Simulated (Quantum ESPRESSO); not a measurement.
# Magnetic state of Mn2P from several starts

Does Mn2P prefer parallel or opposed moments, or none?

Method: PBE; plane waves with GBRV 1.5 PBE potentials, no spin-orbit coupling, in Quantum ESPRESSO 7.5.

### 1. Set-up

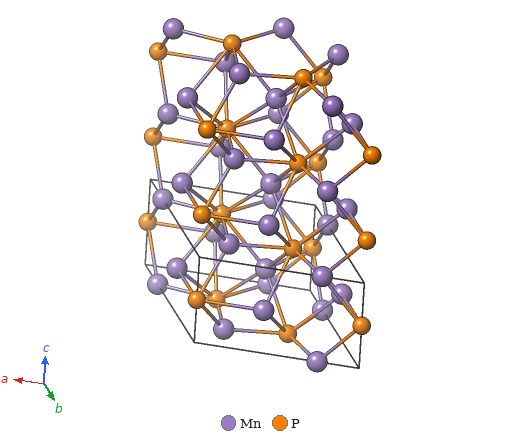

The starting structure, seen from a free direction (manganese light purple, phosphorus orange). 1×1×3 cells are drawn. Some periodic images of atoms are drawn too.

The cell comes from the Crystallography Open Database.

### 2. Run 1, typed as ferro ++++++

The signs are those of the starting moments on the seeded atoms, the atoms that are given a moment.

pw.in

```
&CONTROL
  calculation = 'scf'
  prefix = 'pwscf'
  outdir = './tmp'
  pseudo_dir = './pseudo'
  disk_io = 'nowf'
/
&SYSTEM
  ibrav = 0
  celldm(1) = 8
  nat = 9
  ntyp = 2
  ecutwfc = 40
  ecutrho = 280
  nbnd = 77
  occupations = 'smearing'
  smearing = 'fd'
  degauss = 0.00367493
  nspin = 2
  starting_magnetization(1) = 0.2333
  starting_magnetization(2) = 0
/
&ELECTRONS
  conv_thr = 1.8d-08
  electron_maxstep = 150
  mixing_beta = 0.3
/
ATOMIC_SPECIES
Mn     54.9380 mn_pbe_v1.5.uspp.F.UPF
P      30.9738 p_pbe_v1.5.uspp.F.UPF
CELL_PARAMETERS alat
   1.4347745601221    0.0000000000000    0.0000000000000
  -0.7173872800611    1.2425512177725    0.0000000000000
   0.0000000000000    0.0000000000000    0.8158892543072
ATOMIC_POSITIONS crystal
Mn      0.5943000000    0.0000000000    0.5000000000
Mn      0.4057000000    0.4057000000    0.5000000000
Mn      0.0000000000    0.5943000000    0.5000000000
Mn      0.2546000000    0.0000000000    0.0000000000
Mn      0.7454000000    0.7454000000    0.0000000000
Mn      0.0000000000    0.2546000000    0.0000000000
P       0.0000000000    0.0000000000    0.5000000000
P       0.3333333333    0.6666666667    0.0000000000
P       0.6666666667    0.3333333333    0.0000000000
K_POINTS automatic
6 6 10 0 0 0
```

Launch:

```
OMP_NUM_THREADS=1 mpirun -n 4 pw.x -nk 4 -in pw.in > pw.out
```

The log of the run:

```text
Program PWSCF v.7.5 starts

     Message from routine setup:
     using ibrav=0 with symmetry is DISCOURAGED, use correct ibrav instead

     K-points division:     npool     =       4
     Subspace diagonalization in iterative solution of the eigenvalue problem:

     G-vector sticks info
     --------------------
     sticks:   dense  smooth     PW     G-vecs:    dense   smooth      PW
     Sum        2539    1459    433                58865    25389    4155

     Using Slab Decomposition

     bravais-lattice index     =            0
     lattice parameter (alat)  =       8.0000  a.u.
     unit-cell volume          =     744.7305 (a.u.)^3
     number of atoms/cell      =            9
     number of atomic types    =            2
     number of electrons       =       105.00
     number of Kohn-Sham states=           77
     kinetic-energy cutoff     =      40.0000  Ry
     charge density cutoff     =     280.0000  Ry
     scf convergence threshold =      1.8E-08
     mixing beta               =       0.3000
     number of iterations used =            8  plain     mixing
     Exchange-correlation=  SLA  PW   PBX  PBC
                           (   1   4   3   4   0   0   0)

     celldm(1)=   8.000000  celldm(2)=   0.000000  celldm(3)=   0.000000
     celldm(4)=   0.000000  celldm(5)=   0.000000  celldm(6)=   0.000000

     crystal axes: (cart. coord. in units of alat)
               a(1) = (   1.434775   0.000000   0.000000 )
               a(2) = (  -0.717387   1.242551   0.000000 )
               a(3) = (   0.000000   0.000000   0.815889 )

     reciprocal axes: (cart. coord. in units 2 pi/alat)
               b(1) = (  0.696974  0.402398 -0.000000 )
               b(2) = (  0.000000  0.804796  0.000000 )
               b(3) = (  0.000000 -0.000000  1.225657 )

     PseudoPot. # 1 for Mn read from file:
     mn_pbe_v1.5.uspp.F.UPF
     Pseudo is Ultrasoft + core correction, Zval = 15.0
     Generated by new atomic code, or converted to UPF format
     Using radial grid of  859 points,  6 beta functions with:
                l(1) =   0
                l(2) =   0
                l(3) =   1
                l(4) =   1
                l(5) =   2
                l(6) =   2
     Q(r) pseudized with  8 coefficients,  rinner =    0.950   0.950   0.950
                                                       0.950   0.950

     PseudoPot. # 2 for P  read from file:
     p_pbe_v1.5.uspp.F.UPF
     Pseudo is Ultrasoft + core correction, Zval =  5.0
     Generated by new atomic code, or converted to UPF format
     Using radial grid of  903 points,  6 beta functions with:
                l(1) =   0
                l(2) =   0
                l(3) =   1
                l(4) =   1
                l(5) =   2
                l(6) =   2
     Q(r) pseudized with  8 coefficients,  rinner =    1.300   1.300   1.300
                                                       1.300   1.300

     atomic species   valence    mass     pseudopotential
     Mn               15.00    54.93800     Mn( 1.00)
     P                 5.00    30.97380     P ( 1.00)

     Starting magnetic structure
     atomic species   magnetization
     Mn              0.233
     P               0.000

     12 Sym. Ops. (no inversion) found

   Cartesian axes

     site n.     atom                  positions (alat units)
         1        Mn     tau(   1) = (   0.8526865   0.0000000   0.4079446  )
         2        Mn     tau(   2) = (   0.2910440   0.5041030   0.4079446  )
         3        Mn     tau(   3) = (  -0.4263433   0.7384482   0.4079446  )
         4        Mn     tau(   4) = (   0.3652936   0.0000000   0.0000000  )
         5        Mn     tau(   5) = (   0.5347405   0.9261977   0.0000000  )
         6        Mn     tau(   6) = (  -0.1826468   0.3163535   0.0000000  )
         7        P      tau(   7) = (   0.0000000   0.0000000   0.4079446  )
         8        P      tau(   8) = (  -0.0000000   0.8283675   0.0000000  )
         9        P      tau(   9) = (   0.7173873   0.4141837   0.0000000  )

     number of k points=    42  Fermi-Dirac smearing, width (Ry)=  0.0037
                       cart. coord. in units 2pi/alat
        k(    1) = (   0.0000000   0.0000000   0.0000000), wk =   0.0027778
        k(    2) = (   0.0000000   0.0000000   0.1225657), wk =   0.0055556
        k(    3) = (   0.0000000   0.0000000   0.2451313), wk =   0.0055556
        k(    4) = (   0.0000000   0.0000000   0.3676970), wk =   0.0055556
        k(    5) = (   0.0000000   0.0000000   0.4902626), wk =   0.0055556
        [... 37 further k-points ...]

     Dense  grid:    58865 G-vectors     FFT dimensions: (  64,  64,  36)

     Smooth grid:    25389 G-vectors     FFT dimensions: (  48,  48,  27)

     Check: negative core charge=   -0.000055
     Generating pointlists ...
     new r_m :   0.2242 (alat units)  1.7939 (a.u.) for type    1
     new r_m :   0.2242 (alat units)  1.7939 (a.u.) for type    2

     Initial potential from superposition of free atoms

     starting charge     101.9990, renormalised to     105.0000
     Starting wfcs are   90 randomized atomic wfcs

     Self-consistent Calculation

     iteration #  1     ecut=    40.00 Ry     beta= 0.30
     Davidson diagonalization with overlap
     ethr =  1.00E-02,  avg # of iterations =  4.2

     total energy              =   -1312.03180006 Ry
     estimated scf accuracy    <       8.30560312 Ry

     total magnetization       =    12.22 Bohr mag/cell
     absolute magnetization    =    12.99 Bohr mag/cell

     iteration #  2     ecut=    40.00 Ry     beta= 0.30
     Davidson diagonalization with overlap
     ethr =  7.91E-03,  avg # of iterations =  2.3

     total energy              =   -1313.60580612 Ry
     estimated scf accuracy    <       2.26294313 Ry

     total magnetization       =    15.37 Bohr mag/cell
     absolute magnetization    =    16.23 Bohr mag/cell

     iteration #  3     ecut=    40.00 Ry     beta= 0.30
     Davidson diagonalization with overlap
     ethr =  2.16E-03,  avg # of iterations =  2.0

     total energy              =   -1313.58906374 Ry
     estimated scf accuracy    <       9.65813646 Ry

     total magnetization       =    11.48 Bohr mag/cell
     absolute magnetization    =    12.61 Bohr mag/cell

     [... further iterations left out ...]

     iteration # 20     ecut=    40.00 Ry     beta= 0.30
     Davidson diagonalization with overlap
     ethr =  1.40E-10,  avg # of iterations =  3.8

     total energy              =   -1314.12422691 Ry
     estimated scf accuracy    <       0.00000010 Ry

     total magnetization       =    12.86 Bohr mag/cell
     absolute magnetization    =    13.70 Bohr mag/cell

     iteration # 21     ecut=    40.00 Ry     beta= 0.30
     Davidson diagonalization with overlap
     ethr =  9.55E-11,  avg # of iterations =  3.4

     total energy              =   -1314.12422816 Ry
     estimated scf accuracy    <       0.00000006 Ry

     total magnetization       =    12.85 Bohr mag/cell
     absolute magnetization    =    13.69 Bohr mag/cell

     iteration # 22     ecut=    40.00 Ry     beta= 0.30
     Davidson diagonalization with overlap
     ethr =  5.29E-11,  avg # of iterations =  2.2

     total energy              =   -1314.12422771 Ry
     estimated scf accuracy    <       0.00000002 Ry

     total magnetization       =    12.85 Bohr mag/cell
     absolute magnetization    =    13.69 Bohr mag/cell

     iteration # 23     ecut=    40.00 Ry     beta= 0.30
     Davidson diagonalization with overlap
     ethr =  2.36E-11,  avg # of iterations =  4.2

     Magnetic moment per site  (integrated on atomic sphere of radius R)
     atom   1 (R=0.224)  charge= 12.8455  magn=  2.7306
     atom   2 (R=0.224)  charge= 12.8455  magn=  2.7306
     atom   3 (R=0.224)  charge= 12.8455  magn=  2.7306
     atom   4 (R=0.224)  charge= 12.9889  magn=  1.4050
     atom   5 (R=0.224)  charge= 12.9889  magn=  1.4050
     atom   6 (R=0.224)  charge= 12.9889  magn=  1.4050
     atom   7 (R=0.224)  charge=  2.8390  magn= -0.0648
     atom   8 (R=0.224)  charge=  2.7645  magn= -0.0890
     atom   9 (R=0.224)  charge=  2.7645  magn= -0.0890

     End of self-consistent calculation

     [... lines left out ...]
     the Fermi energy is    16.2286 ev

!    total energy              =   -1314.12422852 Ry
     estimated scf accuracy    <       0.00000001 Ry
     smearing contrib. (-TS)   =      -0.00649041 Ry
     internal energy E=F+TS    =   -1314.11773811 Ry

     The total energy is F=E-TS. E is the sum of the following terms:
     one-electron contribution =    -616.80199099 Ry
     hartree contribution      =     365.58028250 Ry
     xc contribution           =    -177.97645978 Ry
     ewald contribution        =    -884.91956984 Ry

     total magnetization       =    12.84 Bohr mag/cell
     absolute magnetization    =    13.68 Bohr mag/cell

     convergence has been achieved in  23 iterations

=------------------------------------------------------------------------------=
   JOB DONE.
=------------------------------------------------------------------------------=
```

Run time: 2.4 min. Hardware: 4 MPI ranks of Intel Xeon 6975P-C (Granite Rapids), shared host; peak memory 0.87 GiB.

Spin moment in the atom's sphere by atom:

```
atom  spin moment in the atom's sphere (μB)
 Mn1                                   2.73
 Mn2                                   2.73
 Mn3                                   2.73
 Mn4                                   1.41
 Mn5                                   1.41
 Mn6                                   1.41
  P7                                  -0.06
  P8                                  -0.09
  P9                                  -0.09
```

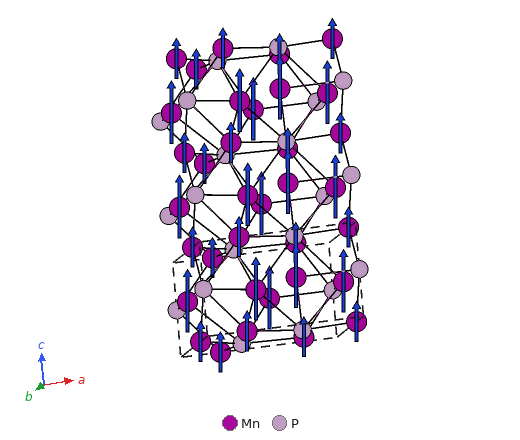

Spin moment in the atom's sphere as arrows, the longest 2.73 μB. Up and down stand for the sign. Arrows give size and sign along the axis of quantisation, drawn up and down the page. 1×1×3 cells are drawn. Some periodic images of atoms are drawn too.

This step gave:

```yaml
smearing_term_ts: 0.08831 eV
magnetization: 12.84 μB
absolute_magnetization: 13.68 μB
final_state: ferromagnetic
```

### 3. Run 2 (antiferro ++−−−+)

pw.in

```
&CONTROL
  calculation = 'scf'
  prefix = 'pwscf'
  outdir = './tmp'
  pseudo_dir = './pseudo'
  disk_io = 'nowf'
/
&SYSTEM
  ibrav = 0
  celldm(1) = 8
  nat = 9
  ntyp = 3
  ecutwfc = 40
  ecutrho = 280
  nbnd = 67
  occupations = 'smearing'
  smearing = 'fd'
  degauss = 0.00367493
  nspin = 2
  starting_magnetization(1) = 0.2333
  starting_magnetization(2) = -0.2333
  starting_magnetization(3) = 0
/
&ELECTRONS
  conv_thr = 1.8d-08
  electron_maxstep = 150
  mixing_beta = 0.3
/
ATOMIC_SPECIES
Mn1    54.9380 mn_pbe_v1.5.uspp.F.UPF
Mn2    54.9380 mn_pbe_v1.5.uspp.F.UPF
P      30.9738 p_pbe_v1.5.uspp.F.UPF
CELL_PARAMETERS alat
   1.4347745601221    0.0000000000000    0.0000000000000
  -0.7173872800611    1.2425512177725    0.0000000000000
   0.0000000000000    0.0000000000000    0.8158892543072
ATOMIC_POSITIONS crystal
Mn1     0.5943000000    0.0000000000    0.5000000000
Mn1     0.4057000000    0.4057000000    0.5000000000
Mn2     0.0000000000    0.5943000000    0.5000000000
Mn2     0.2546000000    0.0000000000    0.0000000000
Mn2     0.7454000000    0.7454000000    0.0000000000
Mn1     0.0000000000    0.2546000000    0.0000000000
P       0.0000000000    0.0000000000    0.5000000000
P       0.3333333333    0.6666666667    0.0000000000
P       0.6666666667    0.3333333333    0.0000000000
K_POINTS automatic
6 6 10 0 0 0
```

The log of the run:

```text
     [... lines left out ...]
Program PWSCF v.7.5 starts
     [... lines left out ...]
     number of atoms/cell      =            9
     [... lines left out ...]
     number of electrons       =       105.00
     number of Kohn-Sham states=           67
     kinetic-energy cutoff     =      40.0000  Ry
     charge density cutoff     =     280.0000  Ry
     scf convergence threshold =      1.8E-08
     [... lines left out ...]
      4 Sym. Ops. (no inversion) found
     [... lines left out ...]
     number of k points=    78  Fermi-Dirac smearing, width (Ry)=  0.0037
     [... lines left out ...]
     iteration # 68     ecut=    40.00 Ry     beta= 0.30
     [... lines left out ...]
[key lines of the parts left out:]
total energy              =   -1314.11941973 Ry
total magnetization       =     2.80 Bohr mag/cell
```

Elapsed: 13 min, on 4 MPI ranks; peak memory 1.1 GiB.

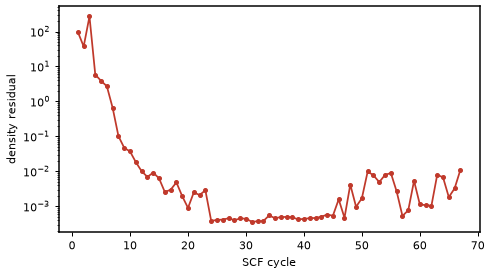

Residual by cycle in this run.

The run was cut off at its time limit.

After 67 cycles the residual stands at 0.011.

### 4. Run 3, typed as antiferro +++−−−

Edit pw.in of step 3 so:

```diff
@@ -39,6 +39,6 @@
 Mn1     0.4057000000    0.4057000000    0.5000000000
-Mn2     0.0000000000    0.5943000000    0.5000000000
+Mn1     0.0000000000    0.5943000000    0.5000000000
 Mn2     0.2546000000    0.0000000000    0.0000000000
 Mn2     0.7454000000    0.7454000000    0.0000000000
-Mn1     0.0000000000    0.2546000000    0.0000000000
+Mn2     0.0000000000    0.2546000000    0.0000000000
 P       0.0000000000    0.0000000000    0.5000000000
```

The log of the run:

```text
     [... lines left out ...]
Program PWSCF v.7.5 starts
     [... lines left out ...]
     number of atoms/cell      =            9
     [... lines left out ...]
     number of electrons       =       105.00
     number of Kohn-Sham states=           67
     kinetic-energy cutoff     =      40.0000  Ry
     charge density cutoff     =     280.0000  Ry
     scf convergence threshold =      1.8E-08
     [... lines left out ...]
     12 Sym. Ops. (no inversion) found
     [... lines left out ...]
     number of k points=    42  Fermi-Dirac smearing, width (Ry)=  0.0037
     [... lines left out ...]
     iteration # 55     ecut=    40.00 Ry     beta= 0.30
     [... lines left out ...]
     Magnetic moment per site  (integrated on atomic sphere of radius R)
     atom   1 (R=0.240)  charge= 13.1753  magn=  2.8866
     atom   2 (R=0.240)  charge= 13.1753  magn=  2.8866
     atom   3 (R=0.240)  charge= 13.1753  magn=  2.8866
     atom   4 (R=0.224)  charge= 12.9884  magn= -0.2782
     atom   5 (R=0.224)  charge= 12.9884  magn= -0.2782
     atom   6 (R=0.224)  charge= 12.9884  magn= -0.2782
     atom   7 (R=0.224)  charge=  2.8382  magn= -0.0036
     atom   8 (R=0.224)  charge=  2.7714  magn= -0.0384
     atom   9 (R=0.224)  charge=  2.7714  magn= -0.0384
     [... lines left out ...]
     the Fermi energy is    16.3615 ev
!    total energy              =   -1314.12778923 Ry
     estimated scf accuracy    <          6.7E-09 Ry
     smearing contrib. (-TS)   =      -0.00476560 Ry
     [... lines left out ...]
     total magnetization       =     7.98 Bohr mag/cell
     absolute magnetization    =    10.82 Bohr mag/cell
     convergence has been achieved in  55 iterations
```

Elapsed: 5.7 min, on 4 MPI ranks; peak memory 0.87 GiB.

Spin moment in the atom's sphere by atom:

```
atom  spin moment in the atom's sphere (μB)
 Mn1                                   2.89
 Mn2                                   2.89
 Mn3                                   2.89
 Mn4                                  -0.28
 Mn5                                  -0.28
 Mn6                                  -0.28
  P7                                   0.00
  P8                                  -0.04
  P9                                  -0.04
```

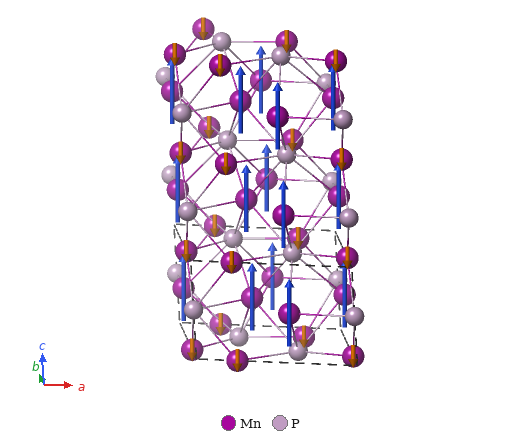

Spin moment in the atom's sphere as arrows, the longest 2.89 μB. Up and down stand for the sign. Arrows give size and sign along the axis of quantisation, drawn up and down the page. Each arrow also spans its atom, so small moments look longer than they are. The two directions have two colours. 1×1×3 cells are drawn. Some periodic images of atoms are drawn too.

This step gave:

```
smearing term TS       : 0.06484 eV
magnetization          : 7.984 μB
absolute magnetization : 10.81 μB
final state            : ferrimagnetic
```

### 5. Start 4: antiferro ++−+−−

Edit pw.in of step 4 so:

```diff
@@ -39,4 +39,4 @@
 Mn1     0.4057000000    0.4057000000    0.5000000000
-Mn1     0.0000000000    0.5943000000    0.5000000000
-Mn2     0.2546000000    0.0000000000    0.0000000000
+Mn2     0.0000000000    0.5943000000    0.5000000000
+Mn1     0.2546000000    0.0000000000    0.0000000000
 Mn2     0.7454000000    0.7454000000    0.0000000000
```

The log of the run:

```text
     [... lines left out ...]
Program PWSCF v.7.5 starts
     [... lines left out ...]
     number of atoms/cell      =            9
     [... lines left out ...]
     number of electrons       =       105.00
     number of Kohn-Sham states=           67
     kinetic-energy cutoff     =      40.0000  Ry
     charge density cutoff     =     280.0000  Ry
     scf convergence threshold =      1.8E-08
     [... lines left out ...]
      2 Sym. Ops. (no inversion) found
     [... lines left out ...]
     number of k points=   120  Fermi-Dirac smearing, width (Ry)=  0.0037
     [... lines left out ...]
     iteration # 39     ecut=    40.00 Ry     beta= 0.30
     [... lines left out ...]
     Magnetic moment per site  (integrated on atomic sphere of radius R)
     atom   1 (R=0.224)  charge= 12.8341  magn=  2.7859
     atom   2 (R=0.224)  charge= 12.8324  magn=  2.7944
     atom   3 (R=0.224)  charge= 12.8346  magn= -2.7400
     atom   4 (R=0.224)  charge= 12.9879  magn=  1.2625
     atom   5 (R=0.224)  charge= 12.9887  magn= -1.0474
     atom   6 (R=0.224)  charge= 12.9917  magn= -1.1268
     atom   7 (R=0.224)  charge=  2.8429  magn=  0.0052
     atom   8 (R=0.224)  charge=  2.7740  magn= -0.0119
     atom   9 (R=0.224)  charge=  2.7731  magn= -0.0096
     [... lines left out ...]
     the Fermi energy is    16.3601 ev
!    total energy              =   -1314.13363290 Ry
     estimated scf accuracy    <       0.00000001 Ry
     smearing contrib. (-TS)   =      -0.00413248 Ry
     [... lines left out ...]
     total magnetization       =     2.03 Bohr mag/cell
     absolute magnetization    =    13.10 Bohr mag/cell
     convergence has been achieved in  39 iterations
```

It took 9.3 min on 4 MPI ranks; peak memory 1.4 GiB; 37 min of CPU time.

This step gave:

| Property | Result |
| --- | --- |
| smearing term TS | 0.05623 eV |
| magnetization | 2.027 μB |
| absolute magnetization | 13.10 μB |
| final state | ferrimagnetic |
| largest moment | 2.794 μB |

[end of part 1 of 2]

[Logs and program files are shortened in this print: banners, set-up blocks, solver, clock and traceback lines can be left out without a mark of their own.]

[Logs are printed without paths, hosts, clocks, repeated set-up lines and the standing remarks that a program may print on its own settings, such as how far it seeks lower states.]

[Hosts, paths, dates, database ids (printed as entryN), source tags and the programs' standing remarks are cut or masked in the printed files.]

[Where a cell is said to come from a database of computed structures, the database is the Materials Project.]
